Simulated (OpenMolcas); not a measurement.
**Multiconfigurational calculation for Au⁺**

- system: Au⁺.
- method: state-averaged SS-CASPT2, IPEA shift 0.4, imaginary shift 0.2 hartree, closed shells 5s 5p correlated, active space 10 electrons in the shells 5d 6s, basis ANO-RCC-VTZP, X2C scalar Hamiltonian, spin-orbit coupling by RASSI with atomic mean-field integrals (OpenMolcas)

Input:
```
&GATEWAY
Coord
1

Au 0.0 0.0 0.0
Basis=ANO-RCC-VTZP
Group=XYZ
NoMove
AngMom=0.0 0.0 0.0
AMFI
RX2C
&SEWARD
&RASSCF
FileOrb=start.orb
Symmetry=1
Spin=3
nActEl=10 0 0
Inactive=15 19
Ras2=6 0
CIRoot=12 12 1
SDav=15
CIMx=300
Iter=120 100
PrWF=0.3
OrbListing=Nothing
MaxOrb=0
Atom
>>> COPY $Project.JobIph JOB001
&RASSCF
FileOrb=start.orb
Symmetry=1
Spin=1
nActEl=10 0 0
Inactive=15 19
Ras2=6 0
CIRoot=6 6 1
SDav=21
CIMx=300
Iter=120 100
PrWF=0.3
OrbListing=Nothing
MaxOrb=0
Atom
>>> COPY $Project.JobIph JOB002
&RASSI
NrOfJobIphs=2 5 6
1 2 3 4 5
1 2 3 4 5 6
IphNames
JOB001
JOB002
EJob
SpinOrbit
DIPRint=1.0
SOCoupling=1000.0
Subsets=2
MEES
Property=10
'ANGMOM' 1 'ANGMOM' 2 'ANGMOM' 3 'MLTPL  1' 1 'MLTPL  1' 2 'MLTPL  1' 3
'AMFI' 1 'AMFI' 2 'AMFI' 3 'MLTPL  2' 6
SOProperty=3
'ANGMOM' 1 'ANGMOM' 2 'ANGMOM' 3
>>> COPY JOB001 $Project.JobIph
&CASPT2
Multistate=5 1 2 3 4 5
Frozen=14 16
IPEA=0.4
Imaginary=0.2
MaxIter=60
WThr=0.0 0.3 0.05
PrWF=0.5
NoMix
>>> COPY JOB002 $Project.JobIph
&CASPT2
Multistate=6 1 2 3 4 5 6
Frozen=14 16
IPEA=0.4
Imaginary=0.2
MaxIter=60
WThr=0.0 0.3 0.05
PrWF=0.5
NoMix
```

The file start.orb holds starting orbitals from an earlier step. A driver script formed the levels outside the program, from RASSI's spin-orbit matrix and the CASPT2 energies (for multi-state variants, the effective Hamiltonian), averaged over the components of each term or state. The log and the time are those of the CASPT2 step.

Launched with:
```bash
OMP_NUM_THREADS=1 MOLCAS_MEM=2252 MOLCAS_PROJECT=a pymolcas a.inp > a.log  # once for each step of the input, in one work folder
```

The program's output (extracts):
```
--- CASPT2 ---
Orbital specifications:
      -----------------------

      Symmetry species                           1   2
                                                ag  au
      Frozen orbitals                           14  16
      Inactive orbitals                          1   3
      Active orbitals                            6   0
      Secondary orbitals                        21  23
      Deleted orbitals                           0   0
      Number of basis functions                 42  42
Type of calculation                        MS-CASPT2
      Fock operator                              state-specific
      IPEA shift                                 0.40
      Real shift                                 0.00
      Imaginary shift                            0.20
      The input orbitals will be transformed to quasi-canonical
Reference energy:      -19011.5086437309
      E2 (Non-variational):      -0.5194992442
      Shift correction:          -0.0011883265
      E2 (Variational):          -0.5206875707
      Total energy:          -19012.0293313016
      Residual norm:              0.0000002226
      Reference weight:           0.90635
      Contributions to the CASPT2 correlation energy
      Active & Virtual Only:         -0.3006704303
      One Inactive Excited:          -0.1662908542
      Two Inactive Excited:          -0.0525379596
Reference energy:      -19011.5086437309
      E2 (Non-variational):      -0.5194701086
      Shift correction:          -0.0011863994
      E2 (Variational):          -0.5206565080
      Total energy:          -19012.0293002389
      Residual norm:              0.0000002243
      Reference weight:           0.90638
      Contributions to the CASPT2 correlation energy
      Active & Virtual Only:         -0.3006400237
      One Inactive Excited:          -0.1662921535
      Two Inactive Excited:          -0.0525379314
::    CASPT2 Root  1     Total energy: -19012.02933130
::    CASPT2 Root  2     Total energy: -19012.02930024
::    CASPT2 Root  3     Total energy: -19012.02929239
::    CASPT2 Root  4     Total energy: -19012.02929349
::    CASPT2 Root  5     Total energy: -19012.02929748
::    MS-CASPT2 Root  1     Total energy: -19012.02934178
::    MS-CASPT2 Root  2     Total energy: -19012.02930402
::    MS-CASPT2 Root  3     Total energy: -19012.02929587
::    MS-CASPT2 Root  4     Total energy: -19012.02928941
::    MS-CASPT2 Root  5     Total energy: -19012.02928382
--- CASPT2 ---
Orbital specifications:
      -----------------------

      Symmetry species                           1   2
                                                ag  au
      Frozen orbitals                           14  16
      Inactive orbitals                          1   3
      Active orbitals                            6   0
      Secondary orbitals                        21  23
      Deleted orbitals                           0   0
      Number of basis functions                 42  42
Type of calculation                        MS-CASPT2
      Fock operator                              state-specific
      IPEA shift                                 0.40
      Real shift                                 0.00
      Imaginary shift                            0.20
      The input orbitals will be transformed to quasi-canonical
Reference energy:      -19011.5822824426
      E2 (Non-variational):      -0.5308147813
      Shift correction:          -0.0013258603
      E2 (Variational):          -0.5321406416
      Total energy:          -19012.1144230841
      Residual norm:              0.0000000761
      Reference weight:           0.90443
      Contributions to the CASPT2 correlation energy
      Active & Virtual Only:         -0.3231595549
      One Inactive Excited:          -0.1578095097
      Two Inactive Excited:          -0.0498457167
Reference energy:      -19011.4889948089
      E2 (Non-variational):      -0.5231394034
      Shift correction:          -0.0012093946
      E2 (Variational):          -0.5243487981
      Total energy:          -19012.0133436070
      Residual norm:              0.0000004174
      Reference weight:           0.90401
      Contributions to the CASPT2 correlation energy
      Active & Virtual Only:         -0.3020675452
      One Inactive Excited:          -0.1669595095
      Two Inactive Excited:          -0.0541123487
::    CASPT2 Root  1     Total energy: -19012.11442308
::    CASPT2 Root  2     Total energy: -19012.01334361
::    CASPT2 Root  3     Total energy: -19012.01351508
::    CASPT2 Root  4     Total energy: -19012.01359769
::    CASPT2 Root  5     Total energy: -19012.01358477
::    CASPT2 Root  6     Total energy: -19012.01353915
::    MS-CASPT2 Root  1     Total energy: -19012.11442774
::    MS-CASPT2 Root  2     Total energy: -19012.01367658
::    MS-CASPT2 Root  3     Total energy: -19012.01359355
::    MS-CASPT2 Root  4     Total energy: -19012.01352111
::    MS-CASPT2 Root  5     Total energy: -19012.01344411
::    MS-CASPT2 Root  6     Total energy: -19012.01334029
```

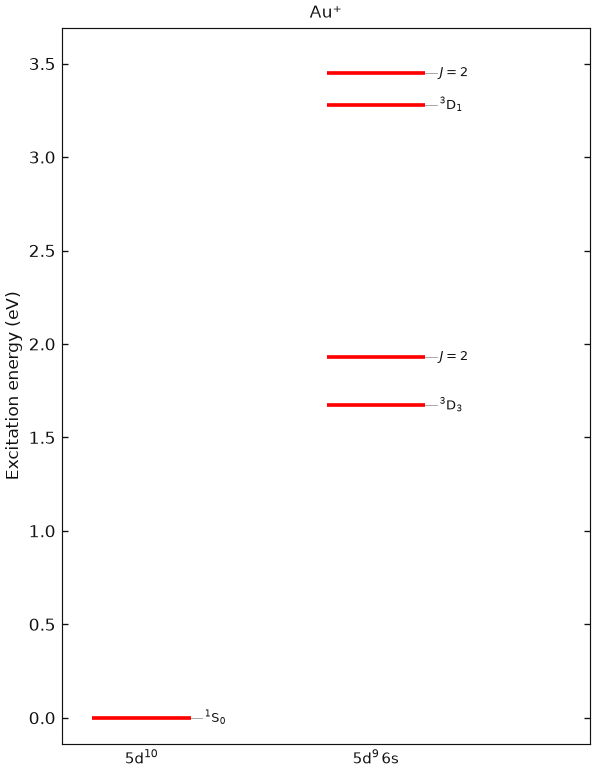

Fig. 1: Level diagram of Au⁺. The lowest level is 5d¹⁰ ¹S₀. The first excited level, 5d⁹ 6s ³D₃, lies at 1.67 eV. All levels drawn have even parity, so no electric dipole line joins them. The leading LS term holds 81 % of a level on average, 100 % of the ground level.

```csv
Configuration,Level,E (eV)
5d¹⁰,¹S₀,0
5d⁹ 6s,³D₃,1.673
5d⁹ 6s,"J = 2 (even, mixed)",1.932
5d⁹ 6s,³D₁,3.281
5d⁹ 6s,"J = 2 (even, mixed)",3.451
```

Summary:

```
                                 quantity                                                                 value
                                  outcome                                                             converged
                             lowest level                                                              5d¹⁰ ¹S₀
                      first excited level                                               5d⁹ 6s ³D₃, 13,495 cm⁻¹
      energy of the lowest spin-free term                                                  −19012.11442 hartree
    energy of the lowest spin-orbit level                                                  −19012.11442 hartree
                CASPT2 correlation energy                                                       −0.5321 hartree
largest spread among components of a term                                                             55.8 cm⁻¹
                  lowest reference weight                                                                 0.904
                                 hardware  1 thread of Arm Neoverse V1, 24 GiB of memory available, shared host
                                wall time                                                                 3.2 s
```

Remarks:

The components of ¹D, which symmetry makes degenerate, are split by 56 cm⁻¹ in CASPT2. This is an artefact; the levels of such states rest on averages and are uncertain by about as much. The run is of multi-state type; this report uses its single-state energies. Limits: single d shell misplaces d against s configurations; only configurations of the active space are included; spin-free states above about 46,000 cm⁻¹ are left out of the spin-orbit step.
